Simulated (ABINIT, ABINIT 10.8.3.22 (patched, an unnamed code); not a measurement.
# A GW run on NaCl (Fm-3m) in ABINIT, with inputs changed

A base run on NaCl (Fm-3m), then changed inputs.

Main program and level: ABINIT 10.8.3.22 (patched build); PBE and many-body steps on it, plane waves.

The database entry behind the starting cell differs from later determinations by our own check (an axis about 0.4 % short against later determinations), so it need not match the best structure at ambient conditions.

## Step 1: Starting point

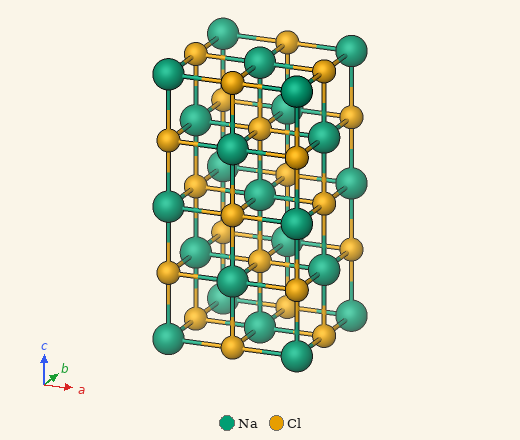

The cell as given, from a free direction (sodium teal, chlorine orange). 1×1×2 cells are drawn. This picture shows the conventional cell, with its axes. Some periodic images of atoms are drawn too.

The cell and positions come from the Crystallography Open Database and are kept as given unless a step says otherwise.

## Step 2: Screening, 4×4×4 mesh, 37 bands, screening to 114.3 eV

This step: ABINIT 10.8.3.22 (patched build); RPA screening on PBE, plane waves, norm-conserving pseudopotentials.

The RPA dielectric matrix is built and inverted for each q.

File run.abi:

```
acell 3*1.0 Angstrom
rprim 
  0.000000000000 2.810000000000 2.810000000000
  2.810000000000 0.000000000000 2.810000000000
  2.810000000000 2.810000000000 0.000000000000
ntypat 2
znucl 11 17
natom 2
typat 1 2
xred 
  0.000000000000 0.000000000000 0.000000000000
  0.500000000000 0.500000000000 0.500000000000
pp_dirpath "pseudos"
pseudos "Na.upf, Cl.upf"
ecut 38
ngkpt 4 4 4
nshiftk 1
shiftk 0 0 0
kptopt 1
chksymbreak 0
istwfk *1
occopt 1
irdwfk 1
optdriver 3
nband 37
ecuteps 4.2
inclvkb 2
awtr 1
symchi 1
indata_prefix "in"
outdata_prefix "out"
tmpdata_prefix "tmp"
```

Started as:

```bash
abinit run.abi > log
```

The program printed:

```text
.Version 10.8.3.22 of ABINIT. v10.8.2 released Aug 2026.

 Symmetries : space group Fm -3 m (#225); Bravais cF (face-center cubic)
[... echo of the input left out ...]
== DATASET  1 ==================================================================
-   mpi_nproc: 1, omp_nthreads: -1 (-1 if OMP is not activated)

--- !DatasetInfo
iteration_state: {dtset: 1, }
dimensions: {natom: 2, nkpt: 8, mband: 37, nsppol: 1, nspinor: 1, nspden: 1, mpw: 3383, }
cutoff_energies: {ecut:  38.0, pawecutdg:  -1.0, }
electrons: {nelect:   1.60000000E+01, charge:   0.00000000E+00, occopt:   1.00000000E+00, tsmear:   1.00000000E-02, }

 SCREENING: Calculation of the susceptibility and dielectric matrices

 Based on a program developped by R.W. Godby, V. Olevano, G. Onida, and L. Reining.
 Incorporated in ABINIT by V. Olevano, G.-M. Rignanese, and M. Torrent.
.Using double precision arithmetic ; gwpc =  8

[... cell and pseudopotentials left out ...]
--------------------------------------------------------------------------------

 ==== K-mesh for the wavefunctions ====
 Number of points in the irreducible wedge :     8
[... list of points left out ...]
 Together with 48 symmetry operations and time-reversal symmetry
 yields    64 points in the full Brillouin Zone.

 ==== Q-mesh for the screening function ====
 Number of points in the irreducible wedge :     8
[... list of points left out ...]
 Together with 48 symmetry operations and time-reversal symmetry
 yields    64 points in the full Brillouin Zone.

 setmesh: FFT mesh size selected  =    27x   27x   27
          total number of points  =        19683

 vcoul_init : cutoff-mode = AUXILIARY_FUNCTION
 q-points for optical limit:   1
     1)      0.000010    0.000020    0.000030

- screening: taking advantage of time-reversal symmetry
- Maximum band index for partially occupied states nbvw = 8
- Remaining bands to be divided among processors   nbcw = 29
- Number of bands treated by each node ~29

 Number of electrons calculated from density =   16.0000; Expected =   16.0000
 average of density, n =  0.053429
 r_s =    1.6471
 omega_plasma =   22.2968 [eV]

 calculating chi0 at frequencies [eV] :
  1    0.000000E+00    0.000000E+00
  2    0.000000E+00    2.229681E+01

--------------------------------------------------------------------------------
  q-point number  1        q = ( 0.000000, 0.000000, 0.000000) [r.l.u.]
--------------------------------------------------------------------------------
[... chi0 elements left out ...]
 For q-point:  0.000010 0.000020 0.000030
  dielectric constant =   2.3604
  dielectric constant without local fields =   2.7744

  Average fulfillment of the sum rule on Im[epsilon] for q-point    1 :     35.73  [%]
[... wings left out ...]
  q-point number  2        q = ( 0.250000, 0.000000, 0.000000) [r.l.u.]
--------------------------------------------------------------------------------
[... chi0 elements left out ...]
  Average fulfillment of the sum rule on Im[epsilon] for q-point    2 :     49.23  [%]

 [... 6 further q-points ...]
```

Wall time 14 s (1 MPI rank of Arm Neoverse V1, shared host); peak memory 0.19 GiB.

Numbers from this step:

- ε∞ with local fields, on this mesh, along the program's q direction: 2.360
- the same without local fields: 2.774
- plasma frequency: 22.30 eV
- plane waves in the screening matrix: 113

Local fields lower ε∞ by 15 %. On a Γ-centred mesh this coarse the value itself is usually too large, while a short band sum pulls it down.

## Step 3: Base

The self-energy is evaluated for the states that the input lists, and the levels follow from it, in one-shot runs by the linearised quasiparticle equation.

This step: G0W0 on PBE, plane waves, norm-conserving pseudopotentials.

run.abi, as its differences from that of step 2:

```diff
@@ -23,8 +23,15 @@
 irdwfk 1
-optdriver 3
+optdriver 4
 nband 37
+gwcalctyp 0
+ecutsigx 38
+symsigma 1
+nkptgw 1
+kptgw 
+  0.0000000000 0.0000000000 0.0000000000
+bdgw 
+  6 12
 ecuteps 4.2
-inclvkb 2
-awtr 1
-symchi 1
+irdscr 1
+ppmodel 1
 indata_prefix "in"
```

Started as:

```bash
abinit run.abi > log
```

The program printed:

```text
.Version 10.8.3.22 of ABINIT. v10.8.2 released Aug 2026.

 Symmetries : space group Fm -3 m (#225); Bravais cF (face-center cubic)
[... echo of the input left out ...]
== DATASET  1 ==================================================================
-   mpi_nproc: 1, omp_nthreads: -1 (-1 if OMP is not activated)

--- !DatasetInfo
iteration_state: {dtset: 1, }
dimensions: {natom: 2, nkpt: 8, mband: 37, nsppol: 1, nspinor: 1, nspden: 1, mpw: 3383, }
cutoff_energies: {ecut:  38.0, pawecutdg:  -1.0, }
electrons: {nelect:   1.60000000E+01, charge:   0.00000000E+00, occopt:   1.00000000E+00, tsmear:   1.00000000E-02, }

 SIGMA: Calculation of the GW corrections

 Based on a program developped by R.W. Godby, V. Olevano, G. Onida, and L. Reining.
 Incorporated in ABINIT by V. Olevano, G.-M. Rignanese, and M. Torrent.
.Using double precision arithmetic ; gwpc =  8

[... cell and pseudopotentials left out ...]
--------------------------------------------------------------------------------

 ==== K-mesh for the wavefunctions ====
 Number of points in the irreducible wedge :     8
[... list of points left out ...]
 Together with 48 symmetry operations and time-reversal symmetry
 yields    64 points in the full Brillouin Zone.

 ==== Q-mesh for screening function ====
 Number of points in the irreducible wedge :     8
[... list of points left out ...]
 Together with 48 symmetry operations and time-reversal symmetry
 yields    64 points in the full Brillouin Zone.

 vcoul_init : cutoff-mode = AUXILIARY_FUNCTION
 q-points for optical limit:   1
     1)      0.000010    0.000020    0.000030
 setmesh: FFT mesh size selected  =    45x   45x   45
          total number of points  =        91125

 Number of electrons calculated from density =   16.0000; Expected =   16.0000
 average of density, n =  0.053429
 r_s =    1.6471
 omega_plasma =   22.2968 [eV]

 === KS Band Gaps ===
  >>>> For spin  1
   Minimum direct gap =   5.1497 [eV], located at k-point      :   0.0000  0.0000  0.0000
   Fundamental gap    =   5.1497 [eV], Top of valence bands at :   0.0000  0.0000  0.0000
                                       Bottom of conduction at :   0.0000  0.0000  0.0000
 SIGMA fundamental parameters:
 PLASMON POLE MODEL  1
 number of plane-waves for SigmaX                 3383
 number of plane-waves for SigmaC and W            113
 number of plane-waves for wavefunctions          3383
 number of bands                                    37
 number of independent spin polarizations            1
 number of spinorial components                      1
 number of k-points in IBZ                           8
 number of q-points in IBZ                           8
 number of symmetry operations                      48
 number of k-points in BZ                           64
 number of q-points in BZ                           64
 number of frequencies for dSigma/dE                 9
 frequency step for dSigma/dE [eV]                0.25
 number of omega for Sigma on real axis              0
 max omega for Sigma on real axis  [eV]           0.00
 zcut for avoiding poles [eV]                     0.10

 EPSILON^-1 parameters (SCR file):
 dimension of the eps^-1 matrix on file            113
 dimension of the eps^-1 matrix used               113
 number of plane-waves for wavefunctions          3383
 number of bands                                    37
 number of q-points in IBZ                           8
 number of frequencies                               2
 number of real frequencies                          1
 number of imag frequencies                          1

 matrix elements of self-energy operator (all in [eV])

 Perturbative Calculation

--- !SelfEnergy_ee
iteration_state: {dtset: 1, }
kpoint     : [   0.000,    0.000,    0.000, ]
spin       : 1
KS_gap     :    5.150
QP_gap     :    7.917
Delta_QP_KS:    2.767
data: !SigmaeeData |
     Band     E0 <VxcDFT>   SigX SigC(E0)      Z dSigC/dE  Sig(E)    E-E0       E
        6  -0.539 -14.493 -18.927   2.387   0.816  -0.226 -16.163  -1.669  -2.208
        7  -0.539 -14.493 -18.927   2.387   0.816  -0.226 -16.163  -1.669  -2.208
        8  -0.539 -14.493 -18.927   2.387   0.816  -0.226 -16.163  -1.669  -2.208
        9   4.611  -8.178  -4.163  -2.748   0.867  -0.154  -7.080   1.098   5.709
       10  10.523  -8.376  -3.599  -2.834   0.860  -0.163  -6.706   1.671  12.194
       11  10.523  -8.376  -3.599  -2.834   0.860  -0.163  -6.706   1.671  12.194
       12  10.523  -8.376  -3.599  -2.834   0.860  -0.163  -6.706   1.671  12.194

== END DATASET(S) ==============================================================
================================================================================

 -outvars: echo values of variables after computation  --------
           etotal      0.0000000000E+00
            nband          37
             nkpt           8
          spgroup         225
 [... the other variables as echoed above ...]

 Calculation completed.
```

Run time: 4.3 s. Hardware: 1 MPI rank; peak memory 0.23 GiB.

This step gave:

| Quantity | Value |
| --- | --- |
| G0W0 gap on the points computed | 7.917 eV |
| starting gap on the mesh | 5.150 eV |
| k of the valence top | 0, 0, 0 |
| k of the conduction bottom | 0, 0, 0 |
| Z at the valence top | 0.816 |
| Z at the conduction bottom | 0.867 |
| least direct G0W0 gap on the computed points | 7.917 eV |

The gap on the mesh goes from 5.15 eV to 7.92 eV, a correction of +2.77 eV.

## Step 4: Scissors in G

run.abi, as its differences from that of step 3:

```diff
@@ -36,2 +36,3 @@
 ppmodel 1
+mbpt_sciss 0.5 eV
 indata_prefix "in"
```

Started as:

```bash
abinit run.abi > log
```

The program printed:

```text
.Version 10.8.3.22 of ABINIT. v10.8.2 released Aug 2026.

 Symmetries : space group Fm -3 m (#225); Bravais cF (face-center cubic)
[... echo of the input left out ...]
== DATASET  1 ==================================================================
-   mpi_nproc: 1, omp_nthreads: -1 (-1 if OMP is not activated)

--- !DatasetInfo
iteration_state: {dtset: 1, }
dimensions: {natom: 2, nkpt: 8, mband: 37, nsppol: 1, nspinor: 1, nspden: 1, mpw: 3383, }
cutoff_energies: {ecut:  38.0, pawecutdg:  -1.0, }
electrons: {nelect:   1.60000000E+01, charge:   0.00000000E+00, occopt:   1.00000000E+00, tsmear:   1.00000000E-02, }

 SIGMA: Calculation of the GW corrections

 Based on a program developped by R.W. Godby, V. Olevano, G. Onida, and L. Reining.
 Incorporated in ABINIT by V. Olevano, G.-M. Rignanese, and M. Torrent.
.Using double precision arithmetic ; gwpc =  8

[... cell and pseudopotentials left out ...]
--------------------------------------------------------------------------------

 ==== K-mesh for the wavefunctions ====
 Number of points in the irreducible wedge :     8
[... list of points left out ...]
 Together with 48 symmetry operations and time-reversal symmetry
 yields    64 points in the full Brillouin Zone.

 ==== Q-mesh for screening function ====
 Number of points in the irreducible wedge :     8
[... list of points left out ...]
 Together with 48 symmetry operations and time-reversal symmetry
 yields    64 points in the full Brillouin Zone.

 vcoul_init : cutoff-mode = AUXILIARY_FUNCTION
 q-points for optical limit:   1
     1)      0.000010    0.000020    0.000030
 setmesh: FFT mesh size selected  =    45x   45x   45
          total number of points  =        91125

 Number of electrons calculated from density =   16.0000; Expected =   16.0000
[...]
number of frequencies for dSigma/dE                 9
 frequency step for dSigma/dE [eV]                0.25
 number of omega for Sigma on real axis              0
 max omega for Sigma on real axis  [eV]           0.00
 zcut for avoiding poles [eV]                     0.10
 scissor energy [eV]                              0.50

 EPSILON^-1 parameters (SCR file):
 dimension of the eps^-1 matrix on file            113
 dimension of the eps^-1 matrix used               113
 number of plane-waves for wavefunctions          3383
 number of bands                                    37
 number of q-points in IBZ                           8
 number of frequencies                               2
 number of real frequencies                          1
 number of imag frequencies                          1

 matrix elements of self-energy operator (all in [eV])

 Perturbative Calculation

--- !SelfEnergy_ee
iteration_state: {dtset: 1, }
kpoint     : [   0.000,    0.000,    0.000, ]
spin       : 1
KS_gap     :    5.150
QP_gap     :    7.961
Delta_QP_KS:    2.812
data: !SigmaeeData |
     Band     E0 <VxcDFT>   SigX SigC(E0)      Z dSigC/dE  Sig(E)    E-E0       E
        6  -0.539 -14.493 -18.927   2.408   0.816  -0.225 -16.147  -1.654  -2.192
        7  -0.539 -14.493 -18.927   2.408   0.816  -0.225 -16.147  -1.654  -2.192
        8  -0.539 -14.493 -18.927   2.408   0.816  -0.225 -16.147  -1.654  -2.192
        9   4.611  -8.178  -4.163  -2.756   0.867  -0.153  -7.019   1.158   5.769
       10  10.523  -8.376  -3.599  -2.841   0.860  -0.163  -6.641   1.735  12.259
       11  10.523  -8.376  -3.599  -2.841   0.860  -0.163  -6.641   1.735  12.259
       12  10.523  -8.376  -3.599  -2.841   0.860  -0.163  -6.641   1.735  12.259

== END DATASET(S) ==============================================================
================================================================================

 -outvars: echo values of variables after computation  --------
           etotal      0.0000000000E+00
            nband          37
             nkpt           8
          spgroup         225
 [... the other variables as echoed above ...]

 Calculation completed.
```

It took 4.3 s on 1 MPI rank; peak memory 0.23 GiB.

Numbers from this step:

```yaml
g0w0_gap_on_the_points_computed: 7.961 eV
starting_gap_on_the_mesh: 5.150 eV
k_of_the_valence_top: 0, 0, 0
k_of_the_conduction_bottom: 0, 0, 0
z_at_the_valence_top: 0.816
z_at_the_conduction_bottom: 0.867
least_direct_g0w0_gap_on_the_computed_points: 7.961 eV
```

## Step 5: Exchange cutoff of one hartree

run.abi, as its differences from that of step 4:

```diff
@@ -26,3 +26,3 @@
 gwcalctyp 0
-ecutsigx 38
+ecutsigx 1
 symsigma 1
@@ -36,3 +36,2 @@
 ppmodel 1
-mbpt_sciss 0.5 eV
 indata_prefix "in"
```

Started as:

```bash
abinit run.abi > log
```

The program printed:

```text
.Version 10.8.3.22 of ABINIT. v10.8.2 released Aug 2026.

 Symmetries : space group Fm -3 m (#225); Bravais cF (face-center cubic)
[... echo of the input left out ...]
== DATASET  1 ==================================================================
-   mpi_nproc: 1, omp_nthreads: -1 (-1 if OMP is not activated)

--- !DatasetInfo
iteration_state: {dtset: 1, }
dimensions: {natom: 2, nkpt: 8, mband: 37, nsppol: 1, nspinor: 1, nspden: 1, mpw: 3383, }
cutoff_energies: {ecut:  38.0, pawecutdg:  -1.0, }
electrons: {nelect:   1.60000000E+01, charge:   0.00000000E+00, occopt:   1.00000000E+00, tsmear:   1.00000000E-02, }

 SIGMA: Calculation of the GW corrections

 Based on a program developped by R.W. Godby, V. Olevano, G. Onida, and L. Reining.
 Incorporated in ABINIT by V. Olevano, G.-M. Rignanese, and M. Torrent.
.Using double precision arithmetic ; gwpc =  8

[... cell and pseudopotentials left out ...]
--------------------------------------------------------------------------------

 ==== K-mesh for the wavefunctions ====
 Number of points in the irreducible wedge :     8
[... list of points left out ...]
 Together with 48 symmetry operations and time-reversal symmetry
 yields    64 points in the full Brillouin Zone.

 ==== Q-mesh for screening function ====
 Number of points in the irreducible wedge :     8
[... list of points left out ...]
 Together with 48 symmetry operations and time-reversal symmetry
 yields    64 points in the full Brillouin Zone.

 vcoul_init : cutoff-mode = AUXILIARY_FUNCTION
 q-points for optical limit:   1
     1)      0.000010    0.000020    0.000030
 setmesh: FFT mesh size selected  =    24x   24x   24
          total number of points  =        13824

 Number of electrons calculated from density =   16.0000; Expected =   16.0000
[...]
number of q-points in BZ                           64
 number of frequencies for dSigma/dE                 9
 frequency step for dSigma/dE [eV]                0.25
 number of omega for Sigma on real axis              0
 max omega for Sigma on real axis  [eV]           0.00
 zcut for avoiding poles [eV]                     0.10

 EPSILON^-1 parameters (SCR file):
 dimension of the eps^-1 matrix on file            113
 dimension of the eps^-1 matrix used                15
 number of plane-waves for wavefunctions          3383
 number of bands                                    37
 number of q-points in IBZ                           8
 number of frequencies                               2
 number of real frequencies                          1
 number of imag frequencies                          1

 matrix elements of self-energy operator (all in [eV])

 Perturbative Calculation

--- !SelfEnergy_ee
iteration_state: {dtset: 1, }
kpoint     : [   0.000,    0.000,    0.000, ]
spin       : 1
KS_gap     :    5.150
QP_gap     :    6.453
Delta_QP_KS:    1.304
data: !SigmaeeData |
     Band     E0 <VxcDFT>   SigX SigC(E0)      Z dSigC/dE  Sig(E)    E-E0       E
        6  -0.539 -14.493 -15.245   2.407   0.844  -0.186 -13.097   1.396   0.858
        7  -0.539 -14.493 -15.245   2.407   0.844  -0.186 -13.097   1.396   0.858
        8  -0.539 -14.493 -15.245   2.407   0.844  -0.186 -13.097   1.396   0.858
        9   4.611  -8.178  -2.218  -2.863   0.872  -0.147  -5.478   2.700   7.311
       10  10.523  -8.376  -2.455  -2.851   0.866  -0.155  -5.718   2.658  13.181
       11  10.523  -8.376  -2.455  -2.851   0.866  -0.155  -5.718   2.658  13.181
       12  10.523  -8.376  -2.455  -2.851   0.866  -0.155  -5.718   2.658  13.181

== END DATASET(S) ==============================================================
================================================================================

 -outvars: echo values of variables after computation  --------
           etotal      0.0000000000E+00
            nband          37
             nkpt           8
          spgroup         225
 [... the other variables as echoed above ...]

 Calculation completed.
```

Run time: 2.4 s. Hardware: 1 MPI rank; peak memory 0.19 GiB.

The run ended normally, though the input holds a fault or crude settings.

The fault put into this input: exchange cutoff of one hartree. It printed a gap of 6.45 eV, an artefact of the input.

## Step 6: Side by side

Times are wall times on 1 MPI rank of Arm Neoverse V1, shared host, good to a factor of about two. A run's time includes the screening step that it read.

```
          run   mesh  bands  screening cutoff (eV)  DFT gap (eV)  gap on the mesh (eV)  direct (eV)  ε∞ used  time
         base  4×4×4     37                  114.3         5.150                 7.917        7.917     2.36  18 s
scissors in G  4×4×4     37                  114.3         5.150                 7.961        7.961     2.36  18 s
```

## Step 7: Outcome

| Quantity | Value |
| --- | --- |
| base | 7.917 eV |
| scissors in G | 7.961 eV |
| known limits | not at the basis limit; coarse k mesh |

**Reading.** Scissors in G: +0.044 eV against base (keys changed: mbpt_sciss). Bands and cutoff are finite, so the gap is not at the basis limit. The miss can reach some tenths of an eV and take either sign; the mesh is an error of its own. In the G0W0 runs levels were corrected at 1 k point alone, so a gap called «on the mesh» is the least over those, and an edge elsewhere would be missed. The 4×4×4 mesh is coarse for this cell, which bears on the long-range parts of exchange and screening.

[Paths, hosts, dates, memory and timing lines, banners, echoed tables and standing remarks are left out of the program output.]

[Logs are printed without paths, hosts, clocks, repeated set-up lines and the standing remarks that a program may print on its own settings, such as how far it seeks lower states.]

[Runs of the session that timed out or met a known fault of the program may be left out.]

[Hosts, paths, dates, database ids (printed as entryN), source tags and the programs' standing remarks are cut or masked in the printed files.]

[G0W0 gaps are taken among the corrected bands and points alone; a level outside them can change the order at an edge.]

[Where the unnamed code stands beside ABINIT at settings called matched, ABINIT's density can come from a denser mesh and the files from another edition; pairs whose starting gaps differed by over 0.03 eV were left out, so agreement reads better than it is.]
